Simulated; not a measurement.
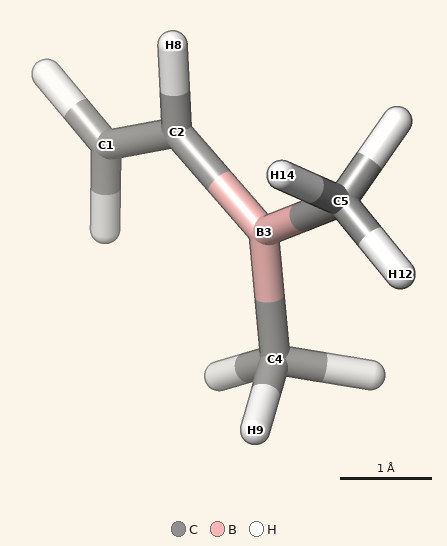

Fig. 1: The starting structure (stick view, seen at a tilt; atoms are numbered from 1 in the order of the input). Bond lengths as drawn: B–C 1.56 to 1.57 Å, C–C 1.33 Å and C–H 1.09 to 1.10 Å.

## C$_{4}$H$_{9}$B: molecular dynamics (part 1 of 3)

- system: C$_{4}$H$_{9}$B
- method: RKS revPBE/def2-SVP

The geometry comes from this level: PBE0-D4/def2-TZVP. Figures and captions count atoms from 1; the log counts them from 0 in places.

What the program printed
```
Functional definition: revPBE
  name "revPBE"
  cite "Zhang & Yang, Phys. Rev. Lett. 80, 890 (1998) doi:10.1103/PhysRevLett.80.890"
  cite "Perdew, Burke & Ernzerhof, Phys. Rev. Lett. 77, 3865 (1996) doi:10.1103/PhysRevLett.77.3865"
  parameter kappa = 1.245
  parameter beta = 0.06672455060314922
  exchange = pbe_x(kappa = kappa, mu = beta*pi^2/3)
  correlation = pbe_c(beta = beta)
1308 factors; their error is unknown
mean field evaluation 1: about -4950.7173 eV, gradient 7.6e1 eV
mean field evaluation 2: about -4936.3669 eV, gradient 1.0e2 eV
mean field evaluation 4: about -4965.4041 eV, gradient 1.3e1 eV
mean field evaluation 8: about -4965.8496 eV, gradient 3.2e-1 eV
mean field evaluation 16: about -4965.8022 eV, gradient 1.2e-3 eV
mean field -4965.80224055 eV, -182.4898663984 hartree, gradient 6.0e-5 eV, S^2 0.000000; 0 other end points of the search recorded, 0 dependent functions left out
the calculation of the forces begins
reference -4965.80228331 eV, -182.4898679699 hartree; 19, 19 occupied and 96, 96 virtual orbitals, 1308 factors
md step     0: t =     0.00 fs  T =  1500.0 K  F+E_penalty+E_count = -4965.80224055 eV  E_kin = 2.326680 eV  conserved = -4963.47556056 eV  (29 SCF iters)
these checks for a lower state are left out or cut short: starts, cluster_reference, orbital_swaps, neighbouring_geometries, increment
1308 factors; their error is unknown
mean field -4964.17057067 eV, -182.4299036363 hartree, gradient 1.4e-5 eV, S^2 0.000000; 0 other end points of the search recorded, 0 dependent functions left out
the calculation of the forces begins
reference -4964.17061294 eV, -182.4299051898 hartree; 19, 19 occupied and 96, 96 virtual orbitals, 1308 factors
md step     1: t =     2.00 fs  T =   967.1 K  F+E_penalty+E_count = -4964.17057067 eV  E_kin = 1.500116 eV  conserved = -4962.67045435 eV  (30 SCF iters)
[... from here on the SCF iterations and repeated set-up lines of each step are left out, up to the last step ...]
md step     2: t =     4.00 fs  T =  1289.1 K  F+E_penalty+E_count = -4964.77847395 eV  E_kin = 1.999502 eV  conserved = -4962.77897176 eV  (36 SCF iters)
md step     3: t =     6.00 fs  T =   690.3 K  F+E_penalty+E_count = -4963.72413801 eV  E_kin = 1.070673 eV  conserved = -4962.65346459 eV  (30 SCF iters)
md step     4: t =     8.00 fs  T =   521.7 K  F+E_penalty+E_count = -4963.39657114 eV  E_kin = 0.809277 eV  conserved = -4962.58729418 eV  (30 SCF iters)
md step     5: t =    10.00 fs  T =  1240.8 K  F+E_penalty+E_count = -4964.72170527 eV  E_kin = 1.924632 eV  conserved = -4962.79707353 eV  (30 SCF iters)
md step     6: t =    12.00 fs  T =  1241.8 K  F+E_penalty+E_count = -4964.94296225 eV  E_kin = 1.926158 eV  conserved = -4963.01680384 eV  (37 SCF iters)
md step     7: t =    14.00 fs  T =  1049.6 K  F+E_penalty+E_count = -4963.45370131 eV  E_kin = 1.628081 eV  conserved = -4961.82562075 eV  (30 SCF iters)
md step     8: t =    16.00 fs  T =  2324.4 K  F+E_penalty+E_count = -4964.21404920 eV  E_kin = 3.605412 eV  conserved = -4960.60863753 eV  (35 SCF iters)
md step     9: t =    18.00 fs  T =  1207.7 K  F+E_penalty+E_count = -4962.40740184 eV  E_kin = 1.873276 eV  conserved = -4960.53412560 eV  (30 SCF iters)
md step    10: t =    20.00 fs  T =   825.0 K  F+E_penalty+E_count = -4961.82996642 eV  E_kin = 1.279623 eV  conserved = -4960.55034381 eV  (31 SCF iters)
md step    11: t =    22.00 fs  T =   774.9 K  F+E_penalty+E_count = -4961.79059026 eV  E_kin = 1.202001 eV  conserved = -4960.58858947 eV  (32 SCF iters)
md step    12: t =    24.00 fs  T =   842.7 K  F+E_penalty+E_count = -4961.84650059 eV  E_kin = 1.307125 eV  conserved = -4960.53937515 eV  (32 SCF iters)
md step    13: t =    26.00 fs  T =  1432.2 K  F+E_penalty+E_count = -4962.76468524 eV  E_kin = 2.221505 eV  conserved = -4960.54318051 eV  (30 SCF iters)
md step    14: t =    28.00 fs  T =  2262.8 K  F+E_penalty+E_count = -4964.18426278 eV  E_kin = 3.509906 eV  conserved = -4960.67435714 eV  (30 SCF iters)
md step    15: t =    30.00 fs  T =   613.2 K  F+E_penalty+E_count = -4961.01586216 eV  E_kin = 0.951142 eV  conserved = -4960.06472031 eV  (37 SCF iters)
md step    16: t =    32.00 fs  T =  3536.5 K  F+E_penalty+E_count = -4963.75575218 eV  E_kin = 5.485491 eV  conserved = -4958.27026164 eV  (37 SCF iters)
md step    17: t =    34.00 fs  T =  2064.8 K  F+E_penalty+E_count = -4961.28590156 eV  E_kin = 3.202817 eV  conserved = -4958.08308479 eV  (31 SCF iters)
md step    18: t =    36.00 fs  T =  1466.7 K  F+E_penalty+E_count = -4960.49015241 eV  E_kin = 2.275103 eV  conserved = -4958.21504933 eV  (33 SCF iters)
md step    19: t =    38.00 fs  T =  1127.1 K  F+E_penalty+E_count = -4959.98020412 eV  E_kin = 1.748301 eV  conserved = -4958.23190307 eV  (32 SCF iters)
md step    20: t =    40.00 fs  T =   865.1 K  F+E_penalty+E_count = -4959.46115643 eV  E_kin = 1.341896 eV  conserved = -4958.11926034 eV  (34 SCF iters)
md step    21: t =    42.00 fs  T =  1000.5 K  F+E_penalty+E_count = -4959.84746854 eV  E_kin = 1.551964 eV  conserved = -4958.29550462 eV  (34 SCF iters)
md step    22: t =    44.00 fs  T =   821.2 K  F+E_penalty+E_count = -4959.47389202 eV  E_kin = 1.273813 eV  conserved = -4958.20007951 eV  (34 SCF iters)
md step    23: t =    46.00 fs  T =   768.8 K  F+E_penalty+E_count = -4959.42836225 eV  E_kin = 1.192426 eV  conserved = -4958.23593665 eV  (32 SCF iters)
md step    24: t =    48.00 fs  T =   835.6 K  F+E_penalty+E_count = -4959.55667946 eV  E_kin = 1.296052 eV  conserved = -4958.26062704 eV  (33 SCF iters)
md step    25: t =    50.00 fs  T =   635.8 K  F+E_penalty+E_count = -4959.21449762 eV  E_kin = 0.986130 eV  conserved = -4958.22836798 eV  (34 SCF iters)
md step    26: t =    52.00 fs  T =   670.6 K  F+E_penalty+E_count = -4959.26950018 eV  E_kin = 1.040161 eV  conserved = -4958.22933925 eV  (33 SCF iters)
md step    27: t =    54.00 fs  T =   757.7 K  F+E_penalty+E_count = -4959.47916047 eV  E_kin = 1.175286 eV  conserved = -4958.30387460 eV  (33 SCF iters)
md step    28: t =    56.00 fs  T =   508.1 K  F+E_penalty+E_count = -4958.91905078 eV  E_kin = 0.788078 eV  conserved = -4958.13097236 eV  (33 SCF iters)
md step    29: t =    58.00 fs  T =   697.0 K  F+E_penalty+E_count = -4959.31932529 eV  E_kin = 1.081071 eV  conserved = -4958.23825435 eV  (32 SCF iters)
these checks for a lower state are left out or cut short: starts, cluster_reference, orbital_swaps, neighbouring_geometries, increment
1308 factors; their error is unknown
mean field evaluation 256: about -4959.4708 eV, gradient 1.8e-5 eV
mean field -4959.47079663 eV, -182.2571901261 hartree, gradient 1.8e-5 eV, S^2 0.000000; 0 other end points of the search recorded, 0 dependent functions left out
the calculation of the forces begins
reference -4959.47085282 eV, -182.2571921910 hartree; 19, 19 occupied and 96, 96 virtual orbitals, 1308 factors
1308 factors; their error is unknown
mean field -4959.47079663 eV, -182.2571901261 hartree, gradient 1.9e-5 eV, S^2 0.000000; 1 other end points of the search recorded, 0 dependent functions left out
the calculation of the forces begins
reference -4959.47085282 eV, -182.2571921910 hartree; 19, 19 occupied and 96, 96 virtual orbitals, 1308 factors
md step    30: t =    60.00 fs  T =   782.1 K  F+E_penalty+E_count = -4959.47079663 eV  E_kin = 1.213188 eV  conserved = -4958.25760878 eV  (29 SCF iters)
```

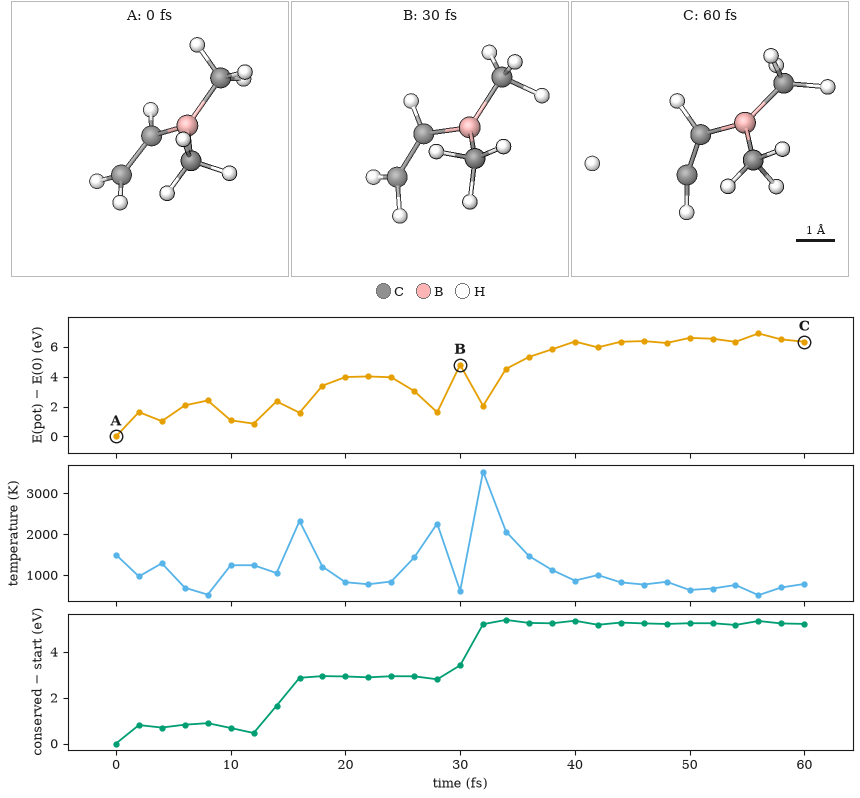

Fig. 2: Frames of the molecular dynamics (ball-and-stick, seen at a tilt) above the curves, on which the letters mark them. The trajectory kept here has 31 frames over 60 fs. The temperature starts at 1500 K, ranges from 508 to 3536 K and averages 1072 K over the second half. The potential energy ends 6.331 eV above its first value. The conserved quantity stays within 5.4 eV. After an unweighted best fit of the last frame on the first, the root-mean-square displacement is 1.09 Å, and H7 has moved furthest (1.98 Å).

```
Total energy: -4959.47085282 eV, -182.2571921910 hartree
Atom 0 at    -2.168481    -0.433589    -0.068979 Å, force    -1.528887     0.155776    -0.166545 eV/Å
Atom 1 at    -1.200372     0.393913    -0.155908 Å, force     1.050874     2.223827    -0.051603 eV/Å
Atom 2 at     0.378122     0.192673    -0.007790 Å, force    -0.382015    -1.927813     1.430362 eV/Å
Atom 3 at     0.884981    -0.695025     1.195041 Å, force     1.134760    -2.116081    -0.886142 eV/Å
Atom 4 at     1.348891     0.610849    -1.105765 Å, force     2.138258     0.122878    -1.444754 eV/Å
Atom 5 at    -2.699075    -1.340100     0.023971 Å, force    -0.576774    -1.213254     0.128363 eV/Å
Atom 6 at    -5.100450     0.882982    -0.573175 Å, force     0.678545    -0.341285     0.126802 eV/Å
Atom 7 at    -1.487493     1.470645    -0.340609 Å, force     0.185783    -0.248977    -0.084451 eV/Å
Atom 8 at     0.434132    -0.953651     2.181173 Å, force    -0.443659     0.535606    -0.398149 eV/Å
Atom 9 at     2.022090    -0.744537     1.361614 Å, force    -1.066878     0.136982    -0.394604 eV/Å
Atom 10 at     0.650932    -1.682515     0.501633 Å, force     0.508411     1.444238     1.283050 eV/Å
Atom 11 at     1.786782     1.484074    -0.569245 Å, force     0.254092     0.409275    -0.057756 eV/Å
Atom 12 at     2.349172    -0.014570    -1.418203 Å, force    -2.450046     1.088410     0.721700 eV/Å
Atom 13 at     0.801998     1.051874    -1.970569 Å, force     0.497536    -0.269581    -0.206272 eV/Å
Dipole moment:     1.097512    -0.236037     0.110230 e Å
```

Trajectory as extended XYZ (Å, eV, eV/Å), 31 frames, from step=0 to step=30
```
14
Properties=species:S:1:pos:R:3:forces:R:3 step=0 time_fs=0.0 energy=-4965.80224 temperature=1500.0
C    -2.2087   -0.3274    0.1277   -0.5534  -0.2479   0.2543
C    -1.1844    0.2507   -0.5030    0.6466   0.2595  -0.2515
B     0.3071    0.0926   -0.0797    0.0465   0.0187  -0.0230
C     0.7473   -0.7699    1.1522   -0.1109   0.0504  -0.0797
C     1.3922    0.8350   -0.9378   -0.0049  -0.0865   0.1229
H    -2.0550   -0.9583    0.9983    0.0406  -0.3742   0.5084
H    -3.2399   -0.2008   -0.1910   -0.6304   0.0535  -0.1619
H    -1.4254    0.8691   -1.3690   -0.1246   0.3362  -0.4723
H     1.3168   -0.1413    1.8481    0.2996   0.3008   0.3499
H     1.4592   -1.5362    0.8212    0.3702  -0.3800  -0.1515
H    -0.0469   -1.2641    1.7137   -0.3880  -0.2719   0.3150
H     2.4224    0.7000   -0.6030    0.5514  -0.0506   0.1494
H     1.3257    0.5107   -1.9843   -0.0356  -0.1452  -0.5283
H     1.1768    1.9107   -0.9644   -0.1071   0.5371  -0.0316
14
Properties=species:S:1:pos:R:3:forces:R:3 step=1 time_fs=2.0 energy=-4964.17057 temperature=967.1
C    -2.2374   -0.3289    0.1333   11.3482  -0.5143   1.3754
C    -1.1611    0.2544   -0.4878   -2.6078   1.1524  -1.8585
B     0.2686    0.0876   -0.0844    2.5562  -0.2050   0.3542
C     0.7620   -0.7654    1.1494    1.4787   1.9678  -0.6292
C     1.3883    0.8256   -0.9480    1.3986   0.6089   3.0539
H    -2.1087   -1.0422    0.8896    0.3963  -1.2506   1.7201
H    -3.0798   -0.1616   -0.1444  -11.4687   2.1951  -3.7291
H    -1.3613    0.9631   -1.4434    0.0461  -1.2836   1.9471
H     1.2608   -0.1363    1.9353    0.1110   0.0437  -0.4732
H     1.5182   -1.4660    0.7989    0.5588  -0.5371  -0.1217
H     0.0293   -1.2547    1.6798   -2.3227  -1.8197   1.4945
H     2.4977    0.6745   -0.5833   -1.7077   0.6026  -0.1658
H     1.4537    0.4967   -1.9301   -0.2882  -0.8227  -2.8880
H     1.0724    1.9025   -0.9749    0.5012  -0.1374  -0.0797
14
Properties=species:S:1:pos:R:3:forces:R:3 step=2 time_fs=4.0 energy=-4964.77847 temperature=1289.1
C    -2.2296   -0.3321    0.1432   -1.9358   1.4346  -2.4842
C    -1.1462    0.2619   -0.4786   -4.2027   1.3129  -2.1730
B     0.2391    0.0817   -0.0880    4.5833  -0.5174   0.6988
C     0.7814   -0.7546    1.1446   -0.0332   0.4081   1.0357
C     1.3889    0.8182   -0.9483    1.3396  -0.1002   0.4484
H    -2.1472   -1.1739    0.8467    0.0656   0.2277   0.3649
H    -3.3589   -0.0384   -0.2406    2.4853  -0.8773   1.0237
H    -1.2954    1.0080   -1.4433   -0.2458  -1.5007   2.3047
H     1.2091   -0.1296    2.0044    0.0138  -0.1732  -1.0449
H     1.5986   -1.4164    0.7719   -0.0998  -0.0219   0.2966
H     0.0166   -1.3149    1.7031   -0.2160  -0.6072  -0.0848
H     2.5076    0.6720   -0.5700   -1.9772   0.8293  -0.0243
H     1.5706    0.4512   -1.9865   -0.7833   0.1527  -0.1808
H     0.9872    1.8891   -0.9885    1.0060  -0.5673  -0.1808
14
Properties=species:S:1:pos:R:3:forces:R:3 step=3 time_fs=6.0 energy=-4963.72414 temperature=690.3
C    -2.2280   -0.3306    0.1452   -2.9789   0.3634  -2.0073
C    -1.1447    0.2736   -0.4764   -4.4653   0.2583  -0.8121
B     0.2260    0.0741   -0.0890    5.2668  -0.7826   0.8393
C     0.8008   -0.7425    1.1432   -1.1365  -1.2927   1.6720
C     1.3938    0.8105   -0.9472    0.1749  -0.7422  -1.7009
H    -2.1832   -1.2969    0.8178   -0.0369   1.9963  -0.8098
H    -3.5429    0.0512   -0.2976    3.8952  -1.3710   1.4865
H    -1.2389    0.9954   -1.3549   -0.7523  -0.4377   0.9709
H     1.1579   -0.1295    2.0334    0.1409  -0.0549  -0.9390
H     1.6751   -1.3677    0.7563   -0.7066   0.3323   0.6389
H    -0.0044   -1.3984    1.7233    1.3389   0.5995  -1.1828
H     2.4418    0.7013   -0.5577   -0.5683   0.7044   0.4986
H     1.6576    0.4115   -2.0499   -1.2877   0.7696   1.6060
H     0.9405    1.8539   -1.0089    1.1158  -0.3428  -0.2603
14
Properties=species:S:1:pos:R:3:forces:R:3 step=4 time_fs=8.0 energy=-4963.39657 temperature=521.7
C    -2.2359   -0.3280    0.1408   -3.1178   0.2205  -2.0534
C    -1.1577    0.2861   -0.4767   -3.0962  -3.0031   3.0099
B     0.2318    0.0636   -0.0870    4.3920  -0.7558   0.5358
C     0.8165   -0.7346    1.1471   -1.5252  -2.0560   1.0112
C     1.3992    0.8003   -0.9516   -1.9963  -1.1542  -2.6781
H    -2.2206   -1.3434    0.7578    0.0806   2.2604  -0.7688
H    -3.5776    0.0883   -0.2976    3.8982  -1.4323   1.4406
H    -1.2112    0.9661   -1.2293   -1.2846   2.7391  -2.5856
H     1.1121   -0.1315    2.0265    0.3927   0.4332  -0.1765
H     1.7246   -1.3062    0.7652   -0.6606   0.2254   0.6404
H     0.0259   -1.4589    1.6981    1.4851   0.9288  -1.2332
H     2.3542    0.7576   -0.5262    1.9826   0.4553   1.4394
H     1.6952    0.4013   -2.0518   -1.2724   0.7095   1.7487
H     0.9365    1.8056   -1.0394    0.7218   0.4292  -0.3302
```

Run time: the run behind this (14 atoms in its input) took 34 s on 4 threads of Arm Neoverse V2. The command was `dft run in.yaml --threads 4 --pin off --events-out ev --progress --plain --max-ram 10444MiB`. The host was shared, so the time is rough. The program was a development build.
